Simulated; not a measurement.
# Run report: BeCo, geometry relaxation (part 1 of 2)

- system: BeCo (Pm-3m, 2 atoms in the cell)
- method: DFT LDA, scalar-relativistic, plane waves, PAW, spin-polarised

The structure derives from an entry of the Crystallography Open Database. It belongs to a series of runs on one base structure; here: relaxed at 15 GPa. Figures and captions count atoms from 1; the log counts them from 0 in places.

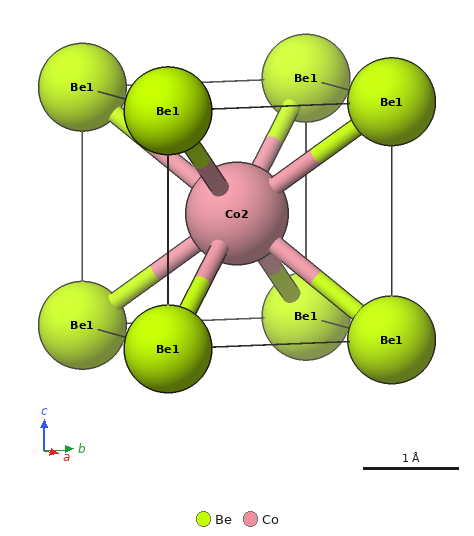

**Figure 1.** The structure as given in the input (ball-and-stick view of the cell of the calculation, seen slightly off an axis; atoms are numbered from 1 in the order of the input). An atom can appear more than once, as a periodic image. Near neighbours in the periodic cell (some may lie outside the picture): Be has 8 Co at 2.18 Å; Co has 8 Be at 2.18 Å.

The input:
```yaml
crystal:
  lattice:
    - [2.5201066205, 0.0, 0.0]
    - [0.0, 2.5201066205, 0.0]
    - [0.0, 0.0, 2.5201066205]
  atoms:
    - { symbol: Be, position: [0.0, 0.0, 0.0] }
    - { symbol: Co, position: [0.5, 0.5, 0.5], spin: 0.17 }
basis:
  ecutwfc: 420
kpoints:
  mp_grid: { grid: [16, 16, 16] }
hamiltonian:
  xc: lda
scf:
  occupations: { method: gaussian, width: 0.2 }
output:
  forces: true
  stress: true
  eigenvalues: true
  populations: true
magnetization:
  spin_polarized: true
relax:
  adjacent_minimum: "off"
  f_tol: 0.001
  max_steps: 60
  cell: { stress_tol: 0.02, p_target: 15.0 }
```

Launched with:
```bash
dft run input.yaml --threads 1 --pin off --max-ram 3072MiB --backend cpu --events-out ev --progress --plain --runs-dir out
```

What the program printed:
```
Engine: dft, aarch64-unknown-linux-gnu
Pseudopotentials: kind: paw
Pseudopotential: Be, paw, valence charge 2, recommended cutoff 420 eV (normal), Be.paw
Pseudopotential: Co, paw, valence charge 17, recommended cutoff 420 eV (normal), Co.paw
Functional definition: SPW92
  exchange = slater_x
  correlation = pw_c
Crystal: 2 atoms, lattice volume = 16.005 Å³
Basis set: ecut = 420 eV, 305 PW (Γ)
Bands: 14, of which v1, the nominal top of the filled ones, is band 10 counted from 1 (9 counted from 0)
Symmetry: 48 space group operations
Space group: Pm-3m (ITA 221), of the structure as read, at distance tolerance 2.5e-5 Å
Magnetic group: BNS 221.92 (UNI 1594), of the structure as read, at distance tolerance 2.5e-5 Å
k-points: 165 of 4096
Non-local potential: Be, projectors of the file, l = 0: 2, l = 1: 2, l = 2: 1
Non-local potential: Co, projectors of the file, l = 0: 3, l = 1: 2, l = 2: 3, l = 3: 1
PAW form: soft (Blöchl's): semilocal exchange-correlation on the pseudo side does not see the compensation charge
PAW frozen core: Be, regenerated for the run's functional, and the local potential with it (the file was generated under x = pbe(κ = 0.804, μ = 0.2195149727645171), c = pbe(β = 0.06672455060314922))
PAW frozen core: Co, regenerated for the run's functional, and the local potential with it (the file was generated under x = pbe(κ = 0.804, μ = 0.2195149727645171), c = pbe(β = 0.06672455060314922))
PAW one-centre angular grid: Be, 110 points (default); XC on 64 Gauss nodes
PAW one-centre angular grid: Co, 590 points (default); XC on 64 Gauss nodes
Initial density: superposition of atomic densities (chi_scale 0.1, normalization cell)
Starting moments: Σ|m| = 0.17 μB on 1 of 2 sites
Initial wavefunctions: pseudopotential atomic-orbital guess
Functional: x = slater, c = lda
SCF iter   1: F=—  HF=-5152.118938 eV  |F-HF|=—  |Δ(HF+E_count)|=         —  Δρ=1.16e-1 (↑1.14e-1 ↓1.16e-1)  dr2=5.46e0  dr2_m=5.90e-4  M=0.157 μB ∫|m|=0.169 μB  β_m=0.30  ethr=3.10e-3  ⟨swp⟩=4.5  Hψ=22734  notcnv=0
Mixer restart at iter 1: flushing history
preconditioner: auto → none  [metal: Δε(μ)=0.005 eV  Ē_g=10.234 eV  σ=0.200 eV  W_gap=0.01  n_scr=6 (ndim 8)  ℏωp=30.8 eV  f_vac=0.000  D(μ)=1.98/eV (n_scr^D=26)  sad-step TF]
SCF iter   2: F=—  HF=-5150.210194 eV  |F-HF|=—  |Δ(HF+E_count)|=    1.91e0  Δρ=1.64e-2 (↑1.57e-2 ↓1.64e-2)  dr2=1.15e-1  dr2_m=1.66e-3  M=0.172 μB ∫|m|=0.184 μB  β_m=0.31  ethr=3.10e-3  ⟨swp⟩=2.1  Hψ=11859  notcnv=0  defer=37
SCF iter   3: F=—  HF=-5150.642976 eV  |F-HF|=—  |Δ(HF+E_count)|=         —  Δρ=4.43e-2 (↑4.43e-2 ↓1.36e-2)  dr2=7.44e-2  dr2_m=1.09e-1  M=0.358 μB ∫|m|=0.386 μB  β_m=0.31  ethr=6.05e-4  ⟨swp⟩=2.9  Hψ=8599  notcnv=0  defer=38
Mixer restart at iter 3: flushing history
SCF iter   4: F=—  HF=-5151.116553 eV  |F-HF|=—  |Δ(HF+E_count)|=   4.74e-1  Δρ=2.14e-2 (↑2.14e-2 ↓1.09e-2)  dr2=9.08e-3  dr2_m=3.52e-2  M=0.331 μB ∫|m|=0.360 μB  β_m=0.46  ethr=3.92e-4  ⟨swp⟩=2.8  Hψ=8972  notcnv=0  defer=37
SCF iter   5: F=—  HF=-5151.571454 eV  |F-HF|=—  |Δ(HF+E_count)|=   4.55e-1  Δρ=1.97e-2 (↑1.97e-2 ↓1.71e-2)  dr2=1.49e-1  dr2_m=2.59e-4  M=0.291 μB ∫|m|=0.323 μB  β_m=0.41  ethr=4.78e-5  ⟨swp⟩=2.0  Hψ=10659  notcnv=0  defer=34
SCF iter   6: F=—  HF=-5151.658551 eV  |F-HF|=—  |Δ(HF+E_count)|=   8.71e-2  Δρ=9.47e-3 (↑5.67e-3 ↓9.47e-3)  dr2=3.10e-2  dr2_m=6.40e-4  M=0.277 μB ∫|m|=0.308 μB  β_m=0.70  ethr=4.78e-5  ⟨swp⟩=2.0  Hψ=9107  notcnv=0  defer=41
SCF iter   7: F=—  HF=-5151.733622 eV  |F-HF|=—  |Δ(HF+E_count)|=   7.51e-2  Δρ=9.38e-3 (↑1.88e-3 ↓9.38e-3)  dr2=1.28e-2  dr2_m=2.35e-3  M=0.232 μB ∫|m|=0.261 μB  β_m=0.59  ethr=4.78e-5  ⟨swp⟩=2.3  Hψ=8730  notcnv=0  defer=38
SCF iter   8: F=-5151.738201 eV  HF=-5151.737150 eV  |F-HF|=1.05e-3  |Δ(HF+E_count)|=   3.53e-3  Δρ=2.99e-3 (↑2.99e-3 ↓2.91e-3)  dr2=4.27e-3  dr2_m=1.51e-6  M=0.177 μB ∫|m|=0.197 μB  β_m=0.72  ethr=4.78e-5  ⟨swp⟩=1.4  Hψ=5762  notcnv=0  defer=38
SCF iter   9: F=-5151.739793 eV  HF=-5151.739807 eV  |F-HF|=1.41e-5  |Δ(HF+E_count)|=   2.66e-3  Δρ=6.88e-4 (↑6.88e-4 ↓4.94e-4)  dr2=1.56e-4  dr2_m=1.61e-6  M=0.154 μB ∫|m|=0.172 μB  β_m=0.79  ethr=2.25e-5  ⟨swp⟩=2.0  Hψ=6504  notcnv=0  defer=28
SCF iter  10: F=-5151.739870 eV  HF=-5151.739874 eV  |F-HF|=4.36e-6  |Δ(HF+E_count)|=   6.70e-5  Δρ=2.97e-4 (↑2.97e-4 ↓1.23e-4)  dr2=1.78e-5  dr2_m=1.12e-6  M=0.153 μB ∫|m|=0.172 μB  β_m=0.90  ethr=8.23e-7  ⟨swp⟩=2.2  Hψ=6343  notcnv=0  defer=28
SCF iter  11: F=-5151.739879 eV  HF=-5151.739879 eV  |F-HF|=2.88e-7  |Δ(HF+E_count)|=   5.46e-6  Δρ=1.11e-4 (↑1.11e-4 ↓4.89e-5)  dr2=5.66e-7  dr2_m=9.22e-7  M=0.152 μB ∫|m|=0.170 μB  β_m=0.85  ethr=9.34e-8  ⟨swp⟩=2.3  Hψ=5995  notcnv=0  defer=28
SCF iter  12: F=-5151.739880 eV  HF=-5151.739880 eV  |F-HF|=3.86e-9  |Δ(HF+E_count)|=   8.34e-8  Δρ=1.32e-5 (↑1.32e-5 ↓6.61e-6)  dr2=2.09e-8  dr2_m=1.11e-8  M=0.150 μB ∫|m|=0.168 μB  β_m=0.92  ethr=2.98e-9  ⟨swp⟩=1.6  Hψ=5807  notcnv=0  defer=28
SCF iter  13: F=-5151.739880 eV  HF=-5151.739880 eV  |F-HF|=2.16e-9  |Δ(HF+E_count)|=   1.55e-8  Δρ=1.38e-5 (↑1.38e-5 ↓1.21e-5)  dr2=8.57e-10  dr2_m=2.45e-8  M=0.150 μB ∫|m|=0.168 μB  β_m=0.96  ethr=1.10e-10  ⟨swp⟩=2.2  Hψ=6489  notcnv=0  defer=28
SCF iter  14: F=-5151.739880 eV  HF=-5151.739880 eV  |F-HF|=6.52e-10  |Δ(HF+E_count)|=  5.21e-10  Δρ=1.72e-6 (↑1.72e-6 ↓1.37e-6)  dr2=1.10e-9  dr2_m=6.90e-12  M=0.150 μB ∫|m|=0.168 μB  β_m=0.98  ethr=4.51e-12  ⟨swp⟩=2.0  Hψ=7809  notcnv=0  defer=28
SCF iter  15: F=-5151.739880 eV  HF=-5151.739880 eV  |F-HF|=4.53e-10  |Δ(HF+E_count)|=  2.09e-11  Δρ=1.13e-6 (↑1.04e-6 ↓1.13e-6)  dr2=5.39e-10  dr2_m=4.62e-13  M=0.150 μB ∫|m|=0.168 μB  ethr=4.51e-12  ⟨swp⟩=1.8  Hψ=13117  notcnv=0
at 1 of the mixer's solves, the last at iteration 7, it left a direction of its history that read negative out of its fit and stepped the other way along it
SCF 1 converged in 15 iterations: F = -5151.739880 eV  dr2 = 5.39e-10
  greatest PAW one-centre occupation: 1.001 electrons in one spin orbital (limit 2), on the Co atom at site 1 (counted from 0), in its partial waves of l = 1
relax step   1: F+E_penalty+E_count = -5151.73987958 eV  Δ(F+E_penalty+E_count) = +0.000e0 eV  max|allowed force component| = 6.105e-29 eV/Å  Δτ_max = 0.0000 Å  P = +5.000 GPa  Ω = 16.005 Å³  (15 SCF iters, dr2 threshold 1.00e-7 eV, accepted)
Crystal: 2 atoms, lattice volume = 15.718 Å³
Initial density: handed on by an earlier stage of this run
Starting moments: Σ|m| = 0.17 μB on 1 of 2 sites; this step starts from the density that it was given
Initial wavefunctions: those handed on with the density
iter 1 solved again at ethr=4.44e-5 eV; its pass at ethr=3.10e-3 eV (dr2=8.43e-3 eV) is discarded
SCF iter   1: F=—  HF=-5151.728887 eV  |F-HF|=—  |Δ(HF+E_count)|=         —  Δρ=5.72e-3 (↑5.72e-3 ↓2.81e-3)  dr2=8.37e-3  dr2_m=3.35e-4  M=0.139 μB ∫|m|=0.155 μB  β_m=0.65  ethr=4.44e-5  ⟨swp⟩=1.0  Hψ=28371  notcnv=0
preconditioner: auto → none  [metal: Δε(μ)=0.006 eV  Ē_g=10.891 eV  σ=0.200 eV  W_gap=0.02  n_scr=0 (ndim 8)  ℏωp=31.1 eV  f_vac=0.000  D(μ)=1.96/eV (n_scr^D=26)]
SCF iter   2: F=—  HF=-5151.729200 eV  |F-HF|=—  |Δ(HF+E_count)|=   3.13e-4  Δρ=7.37e-3 (↑7.37e-3 ↓6.94e-3)  dr2=1.73e-2  dr2_m=7.27e-6  M=0.144 μB ∫|m|=0.161 μB  β_m=0.20  ethr=4.41e-5  ⟨swp⟩=2.0  Hψ=9044  notcnv=0
SCF iter   3: F=—  HF=-5151.725914 eV  |F-HF|=—  |Δ(HF+E_count)|=   3.29e-3  Δρ=2.36e-3 (↑2.24e-3 ↓2.36e-3)  dr2=1.48e-3  dr2_m=5.98e-7  M=0.144 μB ∫|m|=0.161 μB  β_m=0.44  ethr=4.41e-5  ⟨swp⟩=2.1  Hψ=7257  notcnv=0
SCF iter   4: F=—  HF=-5151.726350 eV  |F-HF|=—  |Δ(HF+E_count)|=   4.37e-4  Δρ=1.16e-3 (↑2.23e-4 ↓1.16e-3)  dr2=1.58e-4  dr2_m=3.68e-5  M=0.141 μB ∫|m|=0.158 μB  β_m=0.36  ethr=7.79e-6  ⟨swp⟩=2.5  Hψ=7517  notcnv=0
SCF iter   5: F=—  HF=-5151.726511 eV  |F-HF|=—  |Δ(HF+E_count)|=   1.60e-4  Δρ=1.43e-3 (↑5.89e-4 ↓1.43e-3)  dr2=7.86e-5  dr2_m=1.45e-4  M=0.137 μB ∫|m|=0.153 μB  β_m=0.43  ethr=8.30e-7  ⟨swp⟩=1.4  Hψ=6004  notcnv=0
SCF iter   6: F=—  HF=-5151.726543 eV  |F-HF|=—  |Δ(HF+E_count)|=   3.24e-5  Δρ=1.47e-3 (↑7.26e-4 ↓1.47e-3)  dr2=6.07e-5  dr2_m=1.73e-4  M=0.138 μB ∫|m|=0.154 μB  β_m=0.37  ethr=4.14e-7  ⟨swp⟩=1.0  Hψ=4620  notcnv=0
SCF iter   7: F=—  HF=-5151.726396 eV  |F-HF|=—  |Δ(HF+E_count)|=   1.47e-4  Δρ=1.27e-3 (↑5.32e-4 ↓1.27e-3)  dr2=5.40e-5  dr2_m=1.14e-4  M=0.136 μB ∫|m|=0.151 μB  β_m=0.07  ethr=3.20e-7  ⟨swp⟩=1.1  Hψ=4673  notcnv=0
SCF iter   8: F=—  HF=-5151.726533 eV  |F-HF|=—  |Δ(HF+E_count)|=   1.37e-4  Δρ=1.39e-3 (↑6.38e-4 ↓1.39e-3)  dr2=5.57e-5  dr2_m=1.46e-4  M=0.137 μB ∫|m|=0.154 μB  β_m=0.03  ethr=2.84e-7  ⟨swp⟩=1.2  Hψ=4852  notcnv=0
SCF iter   9: F=—  HF=-5151.726463 eV  |F-HF|=—  |Δ(HF+E_count)|=   7.04e-5  Δρ=1.39e-3 (↑9.26e-4 ↓1.39e-3)  dr2=3.31e-5  dr2_m=1.92e-4  M=0.137 μB ∫|m|=0.153 μB  β_m=0.24  ethr=2.84e-7  ⟨swp⟩=1.0  Hψ=4636  notcnv=0
SCF iter  10: F=—  HF=-5151.726386 eV  |F-HF|=—  |Δ(HF+E_count)|=   7.68e-5  Δρ=1.45e-3 (↑1.16e-3 ↓1.45e-3)  dr2=1.45e-5  dr2_m=2.44e-4  M=0.141 μB ∫|m|=0.158 μB  β_m=0.06  ethr=1.74e-7  ⟨swp⟩=1.0  Hψ=4621  notcnv=0
SCF iter  11: F=—  HF=-5151.726820 eV  |F-HF|=—  |Δ(HF+E_count)|=         —  Δρ=1.71e-3 (↑1.71e-3 ↓1.13e-3)  dr2=4.57e-5  dr2_m=2.89e-4  M=0.135 μB ∫|m|=0.151 μB  β_m=0.31  ethr=7.62e-8  ⟨swp⟩=2.0  Hψ=7847  notcnv=0
Mixer restart at iter 11: flushing history
SCF iter  12: F=—  HF=-5151.726824 eV  |F-HF|=—  |Δ(HF+E_count)|=   4.58e-6  Δρ=1.47e-3 (↑1.03e-3 ↓1.47e-3)  dr2=1.85e-5  dr2_m=2.23e-4  M=0.133 μB ∫|m|=0.149 μB  β_m=0.65  ethr=7.62e-8  ⟨swp⟩=2.0  Hψ=7894  notcnv=0
SCF iter  13: F=—  HF=-5151.726967 eV  |F-HF|=—  |Δ(HF+E_count)|=   1.43e-4  Δρ=1.18e-3 (↑1.18e-3 ↓1.13e-3)  dr2=8.64e-7  dr2_m=1.91e-4  M=0.128 μB ∫|m|=0.143 μB  β_m=0.18  ethr=7.62e-8  ⟨swp⟩=2.0  Hψ=7831  notcnv=0
SCF iter  14: F=—  HF=-5151.727060 eV  |F-HF|=—  |Δ(HF+E_count)|=   9.34e-5  Δρ=1.05e-3 (↑1.02e-3 ↓1.05e-3)  dr2=3.96e-7  dr2_m=1.53e-4  M=0.120 μB ∫|m|=0.134 μB  β_m=0.16  ethr=4.55e-9  ⟨swp⟩=2.6  Hψ=8511  notcnv=0
SCF iter  15: F=—  HF=-5151.727062 eV  |F-HF|=—  |Δ(HF+E_count)|=   2.13e-6  Δρ=9.21e-4 (↑9.21e-4 ↓5.85e-4)  dr2=8.66e-6  dr2_m=8.03e-5  M=0.103 μB ∫|m|=0.116 μB  β_m=0.44  ethr=2.08e-9  ⟨swp⟩=3.2  Hψ=10371  notcnv=0
SCF iter  16: F=—  HF=-5151.726388 eV  |F-HF|=—  |Δ(HF+E_count)|=   6.75e-4  Δρ=7.27e-4 (↑7.27e-4 ↓1.69e-4)  dr2=6.39e-5  dr2_m=1.16e-5  M=0.077 μB ∫|m|=0.087 μB  β_m=0.86  ethr=2.08e-9  ⟨swp⟩=3.7  Hψ=11518  notcnv=0
SCF iter  17: F=—  HF=-5151.726679 eV  |F-HF|=—  |Δ(HF+E_count)|=   2.92e-4  Δρ=1.36e-3 (↑1.36e-3 ↓3.90e-4)  dr2=3.22e-4  dr2_m=3.60e-5  M=0.067 μB ∫|m|=0.075 μB  β_m=0.37  ethr=2.08e-9  ⟨swp⟩=2.5  Hψ=8619  notcnv=0  recentre
SCF iter  18: F=—  HF=-5151.726805 eV  |F-HF|=—  |Δ(HF+E_count)|=   1.26e-4  Δρ=5.72e-4 (↑5.72e-4 ↓3.54e-4)  dr2=9.41e-5  dr2_m=1.78e-6  M=0.054 μB ∫|m|=0.061 μB  β_m=0.97  ethr=2.08e-9  ⟨swp⟩=3.2  Hψ=9773  notcnv=0
SCF iter  19: F=—  HF=-5151.727074 eV  |F-HF|=—  |Δ(HF+E_count)|=   2.68e-4  Δρ=2.25e-4 (↑2.25e-4 ↓1.49e-4)  dr2=1.57e-5  dr2_m=2.17e-7  M=0.060 μB ∫|m|=0.066 μB  β_m=0.98  ethr=2.08e-9  ⟨swp⟩=3.3  Hψ=10383  notcnv=0
SCF iter  20: F=—  HF=-5151.727094 eV  |F-HF|=—  |Δ(HF+E_count)|=   2.03e-5  Δρ=1.29e-4 (↑1.29e-4 ↓6.05e-5)  dr2=5.63e-7  dr2_m=1.28e-6  M=0.063 μB ∫|m|=0.070 μB  β_m=0.99  ethr=2.08e-9  ⟨swp⟩=3.1  Hψ=9317  notcnv=0
SCF iter  21: F=—  HF=-5151.727094 eV  |F-HF|=—  |Δ(HF+E_count)|=   6.30e-7  Δρ=6.86e-5 (↑6.86e-5 ↓3.56e-5)  dr2=1.28e-7  dr2_m=3.88e-7  M=0.058 μB ∫|m|=0.065 μB  β_m=0.86  ethr=2.08e-9  ⟨swp⟩=2.1  Hψ=7348  notcnv=0
SCF iter  22: F=—  HF=-5151.727095 eV  |F-HF|=—  |Δ(HF+E_count)|=   1.64e-7  Δρ=3.18e-5 (↑3.18e-5 ↓2.33e-5)  dr2=8.64e-9  dr2_m=1.09e-7  M=0.055 μB ∫|m|=0.062 μB  β_m=0.93  ethr=6.74e-10  ⟨swp⟩=2.1  Hψ=7668  notcnv=0
iter 23 did not close the SCF: its close was put off for a magnetic moment that had not settled (scf_convergence_deferred on its scf_iter line)
SCF iter  23: F=-5151.727095 eV  HF=-5151.727095 eV  |F-HF|=3.78e-8  |Δ(HF+E_count)|=   3.74e-8  Δρ=1.18e-5 (↑1.18e-5 ↓8.19e-6)  dr2=4.44e-8  dr2_m=5.14e-10  M=0.053 μB ∫|m|=0.059 μB  β_m=0.95  ethr=4.55e-11  ⟨swp⟩=1.7  Hψ=16019  notcnv=0
iter 24 did not close the SCF: its close was put off for a magnetic moment that had not settled (scf_convergence_deferred on its scf_iter line)
SCF iter  24: F=-5151.727095 eV  HF=-5151.727095 eV  |F-HF|=5.79e-9  |Δ(HF+E_count)|=   6.38e-9  Δρ=4.48e-6 (↑4.48e-6 ↓3.32e-6)  dr2=6.88e-9  dr2_m=5.19e-11  M=0.051 μB ∫|m|=0.057 μB  β_m=0.98  ethr=4.55e-11  ⟨swp⟩=1.6  Hψ=15736  notcnv=0
SCF iter  25: F=-5151.727095 eV  HF=-5151.727095 eV  |F-HF|=1.82e-11  |Δ(HF+E_count)|=  2.89e-10  Δρ=3.24e-7 (↑1.13e-7 ↓3.24e-7)  dr2=2.33e-11  dr2_m=2.48e-12  M=0.050 μB ∫|m|=0.056 μB  ethr=3.62e-11  ⟨swp⟩=1.7  Hψ=13954  notcnv=0
SCF 2 converged in 25 iterations: F = -5151.727095 eV  dr2 = 2.33e-11
[... from here on the iterations of each SCF are left out, up to the last one ...]
relax step   2: F+E_penalty+E_count = -5151.72709470 eV  Δ(F+E_penalty+E_count) = +1.278e-2 eV  max|allowed force component| = 9.450e-30 eV/Å  Δτ_max = 0.0000 Å  P = +9.730 GPa  Ω = 15.718 Å³  energy of the carried Pulay correction = +3.596e-4 eV  (25 SCF iters, dr2 threshold 2.00e-7 eV, accepted)
Crystal: 2 atoms, lattice volume = 15.410 Å³
preconditioner: auto → none  [metal: Δε(μ)=0.010 eV  Ē_g=11.073 eV  σ=0.200 eV  W_gap=0.03  n_scr=6 (ndim 8)  ℏωp=31.4 eV  f_vac=0.000  D(μ)=1.98/eV (n_scr^D=26)]
WARN: the starting moments were not kept: the SCF closed with an absolute magnetisation of 1.0e-4 μB, where they sum to 0.17 μB in size (1 site). That is at most 0.1 of that sum. Measured as dr2_m measures the in/out step, that magnetisation stands 2.7e-8 eV from none, at or under the dr2_threshold of 2.0e-7 eV: it is no larger than a step whose dr2_m would equal this threshold. The system may hold no moment; this SCF shows only that its start led to no more than that. This SCF took its magnetisation from the state that an earlier stage of the run handed on, and the starting moments (crystal.atoms[].spin, magnetization.per_species, magnetization.initial_magnetization, or on a non-collinear deck that types none of these the spinor_matrix: blocks that start its atoms; where the total moment is fixed, keep their sum and leave initial_magnetization as it is) reach it only through that state. Under a hybrid functional, moments that its semilocal warm-up loses can be held through it (magnetization.spin_locking: {lock_spins: true, release_at_the_exchange_loop: true}, refused in a deck that types no crystal.atoms[].spin or magnetization.per_species, and beside md: or magnetic_configurations:, beside output.atomic_orbital_hamiltonian at one k-point under exchange of full range, and beside output.current_voltage). To try another start, change the starting moments or, where the run itself opened from a saved state (the deck's checkpoint.read, a session's seed or a resume), run it without that state.
SCF 3 converged in 16 iterations: F = -5151.703460 eV  dr2 = 2.27e-10
```

Run time: the LDA cell relaxation behind this (2 atoms in its input) took 66 s of wall time on one thread of Arm Neoverse V1, with a peak memory of 0.35 GiB. The host was shared, and the program was a development build.
